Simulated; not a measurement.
# Si₂H₅SBr: molecular dynamics (part 1 of 3)

System: Si₂H₅SBr.
Method: UKS BLYP/def2-SVP.

The geometry comes from this level: PBE0-D4/def2-TZVP. Figures and captions count atoms from 1; the log counts them from 0 in places.

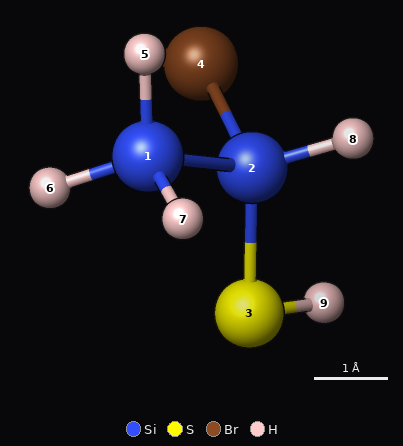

Figure 1. The input geometry (ball-and-stick view, seen at a tilt; atoms are numbered from 1 in the order of the input).

The input
```yaml
crystal:
  periodic: [false, false, false]
  atoms:
    - {symbol: Si, position_ang: [-0.532369, 1.243102, -0.805920]}
    - {symbol: Si, position_ang: [0.344528, -0.727928, 0.090134]}
    - {symbol: S, position_ang: [0.601809, -0.424651, 2.181010]}
    - {symbol: Br, position_ang: [-1.087356, -2.384918, -0.357140]}
    - {symbol: H, position_ang: [-0.787693, 1.036413, -2.254351]}
    - {symbol: H, position_ang: [-1.806063, 1.557088, -0.109503]}
    - {symbol: H, position_ang: [0.429834, 2.360832, -0.620215]}
    - {symbol: H, position_ang: [1.630795, -1.146303, -0.517796]}
    - {symbol: H, position_ang: [1.294914, -1.559935, 2.376681]}
basis:
  gaussian: {orbitals: def2-SVP}
magnetization: {spin_polarized: true, initial_magnetization: 0}
hamiltonian: {xc: {name: BLYP}}
md: {timestep: 2 fs, n_steps: 50, ensemble: nvt_langevin, temperature: 500, initial_velocities: maxwell_boltzmann, friction: 0.01, seed: 171}
```

Hardware: 4 threads of Arm Neoverse V1, 23 GiB of memory available, shared host.

Command:
```bash
dft run in.yaml --threads 4 --pin off --events-out ev --progress --plain --max-ram 10444MiB
```

What the program printed
```
Functional definition: BLYP
  name "BLYP"
  cite "Becke, Phys. Rev. A 38, 3098 (1988) doi:10.1103/PhysRevA.38.3098"
  cite "Lee, Yang & Parr, Phys. Rev. B 37, 785 (1988) doi:10.1103/PhysRevB.37.785"
  parameter beta = 0.0042
  parameter a = 0.04918
  parameter b = 0.132
  parameter c = 0.2533
  parameter d = 0.349
  exchange = b88_x(beta = beta)
  correlation = lyp_c(a = a, b = b, c = c, d = d)
1232 factors; their error is unknown
mean field evaluation 1: about -96702.0430 eV, gradient 1.4e1 eV
mean field evaluation 2: about -96702.6528 eV, gradient 1.1e1 eV
mean field evaluation 4: about -96703.3492 eV, gradient 7.5e-1 eV
mean field evaluation 8: about -96703.2207 eV, gradient 1.2e-1 eV
mean field evaluation 16: about -96703.2208 eV, gradient 2.3e-5 eV
mean field -96703.22079869 eV, -3553.7778165546 hartree, gradient 2.3e-5 eV, S^2 0.000000; 0 other end points of the search recorded, 0 dependent functions left out
the calculation of the forces begins
reference -96703.22117011 eV, -3553.7778302039 hartree; 42, 42 occupied and 69, 69 virtual orbitals, 1232 factors
md step     0: t =     0.00 fs  T =   444.4 K  F+E_penalty+E_count = -96703.22079869 eV  E_kin = 0.517040 eV  (27 SCF iters)
these checks for a lower state are left out or cut short: starts, cluster_reference, orbital_swaps, neighbouring_geometries, increment
1232 factors; their error is unknown
mean field -96703.14677577 eV, -3553.7750962625 hartree, gradient 6.6e-6 eV, S^2 0.000000; 0 other end points of the search recorded, 0 dependent functions left out
the calculation of the forces begins
reference -96703.14714961 eV, -3553.7751100009 hartree; 42, 42 occupied and 69, 69 virtual orbitals, 1232 factors
md step     1: t =     2.00 fs  T =   358.6 K  F+E_penalty+E_count = -96703.14677577 eV  E_kin = 0.417167 eV  (29 SCF iters)
[... from here on the SCF iterations and repeated set-up lines of each step are left out, up to the last step ...]
md step     2: t =     4.00 fs  T =   323.8 K  F+E_penalty+E_count = -96703.07611547 eV  E_kin = 0.376727 eV  (29 SCF iters)
md step     3: t =     6.00 fs  T =   331.9 K  F+E_penalty+E_count = -96703.05560208 eV  E_kin = 0.386119 eV  (29 SCF iters)
md step     4: t =     8.00 fs  T =   266.8 K  F+E_penalty+E_count = -96703.02599333 eV  E_kin = 0.310375 eV  (29 SCF iters)
md step     5: t =    10.00 fs  T =   250.6 K  F+E_penalty+E_count = -96702.96008289 eV  E_kin = 0.291496 eV  (29 SCF iters)
md step     6: t =    12.00 fs  T =   219.7 K  F+E_penalty+E_count = -96702.90732101 eV  E_kin = 0.255597 eV  (28 SCF iters)
md step     7: t =    14.00 fs  T =   249.4 K  F+E_penalty+E_count = -96702.96889857 eV  E_kin = 0.290136 eV  (28 SCF iters)
md step     8: t =    16.00 fs  T =   256.2 K  F+E_penalty+E_count = -96703.01460103 eV  E_kin = 0.298087 eV  (29 SCF iters)
md step     9: t =    18.00 fs  T =   244.8 K  F+E_penalty+E_count = -96703.01226777 eV  E_kin = 0.284801 eV  (29 SCF iters)
md step    10: t =    20.00 fs  T =   307.0 K  F+E_penalty+E_count = -96703.01918623 eV  E_kin = 0.357174 eV  (28 SCF iters)
md step    11: t =    22.00 fs  T =   345.1 K  F+E_penalty+E_count = -96703.03279409 eV  E_kin = 0.401508 eV  (29 SCF iters)
md step    12: t =    24.00 fs  T =   299.8 K  F+E_penalty+E_count = -96703.02860007 eV  E_kin = 0.348728 eV  (30 SCF iters)
md step    13: t =    26.00 fs  T =   296.9 K  F+E_penalty+E_count = -96702.97009047 eV  E_kin = 0.345361 eV  (29 SCF iters)
md step    14: t =    28.00 fs  T =   308.7 K  F+E_penalty+E_count = -96702.98294472 eV  E_kin = 0.359151 eV  (27 SCF iters)
md step    15: t =    30.00 fs  T =   388.0 K  F+E_penalty+E_count = -96703.06144097 eV  E_kin = 0.451345 eV  (28 SCF iters)
md step    16: t =    32.00 fs  T =   339.5 K  F+E_penalty+E_count = -96702.97642526 eV  E_kin = 0.394970 eV  (29 SCF iters)
md step    17: t =    34.00 fs  T =   282.2 K  F+E_penalty+E_count = -96702.94995281 eV  E_kin = 0.328309 eV  (28 SCF iters)
md step    18: t =    36.00 fs  T =   366.9 K  F+E_penalty+E_count = -96703.03341624 eV  E_kin = 0.426773 eV  (29 SCF iters)
md step    19: t =    38.00 fs  T =   306.3 K  F+E_penalty+E_count = -96702.94765506 eV  E_kin = 0.356379 eV  (29 SCF iters)
md step    20: t =    40.00 fs  T =   278.8 K  F+E_penalty+E_count = -96702.89740151 eV  E_kin = 0.324351 eV  (29 SCF iters)
md step    21: t =    42.00 fs  T =   302.8 K  F+E_penalty+E_count = -96702.97571447 eV  E_kin = 0.352230 eV  (29 SCF iters)
md step    22: t =    44.00 fs  T =   326.3 K  F+E_penalty+E_count = -96703.00651236 eV  E_kin = 0.379576 eV  (29 SCF iters)
md step    23: t =    46.00 fs  T =   346.7 K  F+E_penalty+E_count = -96703.02926138 eV  E_kin = 0.403276 eV  (29 SCF iters)
md step    24: t =    48.00 fs  T =   313.4 K  F+E_penalty+E_count = -96702.98976074 eV  E_kin = 0.364605 eV  (29 SCF iters)
md step    25: t =    50.00 fs  T =   312.1 K  F+E_penalty+E_count = -96703.01215649 eV  E_kin = 0.363134 eV  (29 SCF iters)
md step    26: t =    52.00 fs  T =   292.7 K  F+E_penalty+E_count = -96702.98774757 eV  E_kin = 0.340508 eV  (30 SCF iters)
md step    27: t =    54.00 fs  T =   284.9 K  F+E_penalty+E_count = -96702.99203556 eV  E_kin = 0.331390 eV  (29 SCF iters)
md step    28: t =    56.00 fs  T =   261.8 K  F+E_penalty+E_count = -96702.94509759 eV  E_kin = 0.304548 eV  (29 SCF iters)
md step    29: t =    58.00 fs  T =   239.3 K  F+E_penalty+E_count = -96702.90068273 eV  E_kin = 0.278353 eV  (30 SCF iters)
md step    30: t =    60.00 fs  T =   330.0 K  F+E_penalty+E_count = -96702.97978063 eV  E_kin = 0.383898 eV  (28 SCF iters)
md step    31: t =    62.00 fs  T =   292.8 K  F+E_penalty+E_count = -96703.00014276 eV  E_kin = 0.340602 eV  (29 SCF iters)
md step    32: t =    64.00 fs  T =   283.8 K  F+E_penalty+E_count = -96702.92662816 eV  E_kin = 0.330132 eV  (28 SCF iters)
md step    33: t =    66.00 fs  T =   363.6 K  F+E_penalty+E_count = -96703.07534524 eV  E_kin = 0.422964 eV  (29 SCF iters)
md step    34: t =    68.00 fs  T =   382.9 K  F+E_penalty+E_count = -96703.08211770 eV  E_kin = 0.445391 eV  (29 SCF iters)
md step    35: t =    70.00 fs  T =   291.8 K  F+E_penalty+E_count = -96702.96446899 eV  E_kin = 0.339407 eV  (30 SCF iters)
md step    36: t =    72.00 fs  T =   330.0 K  F+E_penalty+E_count = -96703.02139287 eV  E_kin = 0.383863 eV  (29 SCF iters)
md step    37: t =    74.00 fs  T =   348.5 K  F+E_penalty+E_count = -96703.12658892 eV  E_kin = 0.405480 eV  (28 SCF iters)
md step    38: t =    76.00 fs  T =   333.1 K  F+E_penalty+E_count = -96703.06028311 eV  E_kin = 0.387473 eV  (29 SCF iters)
md step    39: t =    78.00 fs  T =   288.0 K  F+E_penalty+E_count = -96702.97051865 eV  E_kin = 0.335028 eV  (28 SCF iters)
md step    40: t =    80.00 fs  T =   282.1 K  F+E_penalty+E_count = -96702.97196506 eV  E_kin = 0.328121 eV  (29 SCF iters)
md step    41: t =    82.00 fs  T =   305.6 K  F+E_penalty+E_count = -96702.97055206 eV  E_kin = 0.355512 eV  (29 SCF iters)
md step    42: t =    84.00 fs  T =   295.5 K  F+E_penalty+E_count = -96702.94922830 eV  E_kin = 0.343797 eV  (29 SCF iters)
md step    43: t =    86.00 fs  T =   333.4 K  F+E_penalty+E_count = -96703.00981995 eV  E_kin = 0.387813 eV  (29 SCF iters)
md step    44: t =    88.00 fs  T =   316.1 K  F+E_penalty+E_count = -96702.96667906 eV  E_kin = 0.367787 eV  (29 SCF iters)
md step    45: t =    90.00 fs  T =   355.8 K  F+E_penalty+E_count = -96702.95647183 eV  E_kin = 0.413917 eV  (28 SCF iters)
md step    46: t =    92.00 fs  T =   445.6 K  F+E_penalty+E_count = -96703.04959547 eV  E_kin = 0.518360 eV  (29 SCF iters)
md step    47: t =    94.00 fs  T =   379.1 K  F+E_penalty+E_count = -96702.87671027 eV  E_kin = 0.441009 eV  (29 SCF iters)
md step    48: t =    96.00 fs  T =   300.6 K  F+E_penalty+E_count = -96702.74529457 eV  E_kin = 0.349688 eV  (30 SCF iters)
md step    49: t =    98.00 fs  T =   331.6 K  F+E_penalty+E_count = -96702.82463884 eV  E_kin = 0.385746 eV  (30 SCF iters)
these checks for a lower state are left out or cut short: starts, cluster_reference, orbital_swaps, neighbouring_geometries, increment
1232 factors; their error is unknown
mean field -96702.82452809 eV, -3553.7632538788 hartree, gradient 1.4e-5 eV, S^2 0.000000; 0 other end points of the search recorded, 0 dependent functions left out
the calculation of the forces begins
reference -96702.82490579 eV, -3553.7632677587 hartree; 42, 42 occupied and 69, 69 virtual orbitals, 1232 factors
1232 factors; their error is unknown
mean field evaluation 416: about -96702.8245 eV, gradient 1.7e-2 eV
mean field -96702.82452809 eV, -3553.7632538788 hartree, gradient 1.4e-5 eV, S^2 0.000000; 1 other end points of the search recorded, 0 dependent functions left out
the calculation of the forces begins
reference -96702.82490579 eV, -3553.7632677587 hartree; 42, 42 occupied and 69, 69 virtual orbitals, 1232 factors
md step    50: t =   100.00 fs  T =   378.0 K  F+E_penalty+E_count = -96702.82452809 eV  E_kin = 0.439758 eV  (29 SCF iters)
```

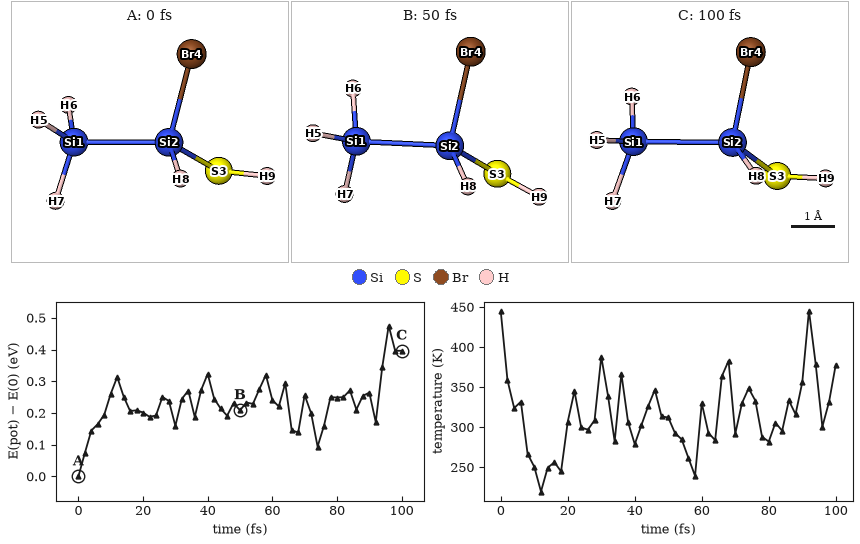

Figure 2. Frames of the molecular dynamics (ball-and-stick, seen at a tilt) above the curves, on which the letters mark them. The trajectory kept here has 51 frames over 100 fs. The temperature starts at 444 K, ranges from 220 to 446 K and averages 321 K over the second half. The potential energy ends 0.396 eV above its first value. After an unweighted best fit of the last frame on the first, the root-mean-square displacement is 0.22 Å, and H5 has moved furthest (0.37 Å).

```
Total energy: -96702.82490579 eV, -3553.7632677587 hartree
Atom 0 at    -0.429516     1.170706    -0.691800 Å, force     1.600913    -0.030358    -0.930098 eV/Å
Atom 1 at     0.480943    -0.936547     0.207267 Å, force    -0.018136     1.414672     0.847493 eV/Å
Atom 2 at     0.937813    -0.305776     2.320577 Å, force    -0.657909     0.438005    -0.928420 eV/Å
Atom 3 at    -1.157919    -2.445128    -0.073389 Å, force    -0.414645    -0.357085     0.026749 eV/Å
Atom 4 at    -0.304900     1.007804    -2.256856 Å, force    -0.794044     0.024922     0.998000 eV/Å
Atom 5 at    -1.738136     1.397677     0.051258 Å, force     0.234162    -0.031272    -0.528390 eV/Å
Atom 6 at     0.550196     2.384848    -0.555071 Å, force    -0.637858    -0.705043     0.354848 eV/Å
Atom 7 at     1.695640    -1.666961    -0.253429 Å, force     0.141689     0.179258    -0.267616 eV/Å
Atom 8 at     1.511239    -1.475832     2.550866 Å, force     0.545829    -0.933099     0.427433 eV/Å
Dipole moment:     0.123581     0.032452    -0.099352 e Å
```

Trajectory as extended XYZ (Å, eV, eV/Å), 48 of the 51 frames kept, from step=0 to step=50
```
9
Properties=species:S:1:pos:R:3:forces:R:3 step=0 time_fs=0.0 energy=-96703.22080 temperature=444.4
Si   -0.5324    1.2431   -0.8059    0.0221   0.0268  -0.0175
Si    0.3445   -0.7279    0.0901    0.1681   0.1623  -0.2848
S     0.6018   -0.4247    2.1810   -0.1392   0.5600   0.6396
Br   -1.0874   -2.3849   -0.3571   -0.4692  -0.5453  -0.1846
H    -0.7877    1.0364   -2.2544   -0.0524  -0.0122  -0.2538
H    -1.8061    1.5571   -0.1095   -0.2234   0.0698   0.1090
H     0.4298    2.3608   -0.6202    0.1532   0.2224   0.0160
H     1.6308   -1.1463   -0.5178    0.2641  -0.0479  -0.1357
H     1.2949   -1.5599    2.3767    0.2768  -0.4359   0.1117
9
Properties=species:S:1:pos:R:3:forces:R:3 step=1 time_fs=2.0 energy=-96703.14678 temperature=358.6
Si   -0.5414    1.2392   -0.8048    0.1730   1.0586   0.7997
Si    0.3536   -0.7315    0.0891   -0.0655   0.1976  -0.0452
S     0.6060   -0.4203    2.1831   -0.5443   1.1574   0.4789
Br   -1.0876   -2.3848   -0.3578   -0.4903  -0.4958  -0.1828
H    -0.8087    0.9959   -2.2188   -0.0336  -0.0127  -0.7654
H    -1.8646    1.5681   -0.1415    0.2316  -0.1491  -0.0306
H     0.3871    2.4710   -0.5822   -0.4206  -0.7097  -0.2206
H     1.6188   -1.2042   -0.4934    0.4699  -0.0126  -0.2461
H     1.3260   -1.5077    2.3784    0.6798  -1.0337   0.2122
9
Properties=species:S:1:pos:R:3:forces:R:3 step=2 time_fs=4.0 energy=-96703.07612 temperature=323.8
Si   -0.5495    1.2373   -0.8016    0.0124   1.5609   1.1077
Si    0.3633   -0.7375    0.0886    0.0291   0.1376   0.0244
S     0.6099   -0.4144    2.1852   -0.1150   0.5040   0.5421
Br   -1.0881   -2.3847   -0.3572   -0.5162  -0.4635  -0.1833
H    -0.8179    0.9584   -2.2027    0.0068   0.0173  -0.9160
H    -1.9144    1.5820   -0.1719    0.5654  -0.3311  -0.1075
H     0.3319    2.5500   -0.5542   -0.5658  -1.1842  -0.3589
H     1.6250   -1.2672   -0.4774    0.3326   0.1428  -0.2007
H     1.3799   -1.5000    2.3896    0.2507  -0.3837   0.0923
9
Properties=species:S:1:pos:R:3:forces:R:3 step=3 time_fs=6.0 energy=-96703.05560 temperature=331.9
Si   -0.5555    1.2384   -0.7955   -0.3389   1.3036   0.3692
Si    0.3724   -0.7447    0.0879    0.2901  -0.0058  -0.0050
S     0.6153   -0.4071    2.1857    0.5564  -0.3912   0.6855
Br   -1.0893   -2.3850   -0.3562   -0.5331  -0.4333  -0.1807
H    -0.8275    0.9146   -2.2249    0.1729   0.1924  -0.2729
H    -1.9422    1.5903   -0.2107    0.5985  -0.4315  -0.0442
H     0.2571    2.5766   -0.5460   -0.3426  -1.1174  -0.3724
H     1.6428   -1.3312   -0.4629    0.0200   0.3734  -0.0912
H     1.4465   -1.5064    2.4058   -0.4232   0.5097  -0.0883
9
Properties=species:S:1:pos:R:3:forces:R:3 step=4 time_fs=8.0 energy=-96703.02599 temperature=266.8
Si   -0.5587    1.2415   -0.7889   -0.8040   0.3301  -0.6566
Si    0.3802   -0.7531    0.0878    0.3955  -0.0561   0.0065
S     0.6221   -0.3991    2.1860    0.8407  -0.7272   0.7442
Br   -1.0912   -2.3868   -0.3555   -0.5335  -0.4029  -0.1730
H    -0.8328    0.8787   -2.2627    0.3268   0.3869   0.4757
H    -1.9479    1.5882   -0.2461    0.3904  -0.4714   0.0882
H     0.1656    2.5559   -0.5581    0.2364  -0.4135  -0.2462
H     1.6546   -1.3798   -0.4435   -0.1335   0.5114  -0.0598
H     1.4917   -1.4956    2.4237   -0.7188   0.8427  -0.1790
9
Properties=species:S:1:pos:R:3:forces:R:3 step=5 time_fs=10.0 energy=-96702.96008 temperature=250.6
Si   -0.5601    1.2427   -0.7840   -1.2587  -1.1670  -1.3388
Si    0.3859   -0.7625    0.0898    0.3091   0.0336   0.0731
S     0.6305   -0.3934    2.1868    0.5769  -0.3865   0.6913
Br   -1.0932   -2.3897   -0.3554   -0.5239  -0.3817  -0.1655
H    -0.8271    0.8633   -2.2793    0.3766   0.4475   0.7510
H    -1.9413    1.5686   -0.2762    0.0223  -0.4558   0.2597
H     0.0778    2.5129   -0.5794    1.0497   0.9010  -0.0093
H     1.6575   -1.4071   -0.4133   -0.0738   0.5053  -0.1289
H     1.5072   -1.4527    2.4354   -0.4782   0.5037  -0.1325
```

Timing: the run behind this (9 atoms in its input) took 92 s on 4 threads of Arm Neoverse V1. The machine was shared with other jobs. The program was a development build.
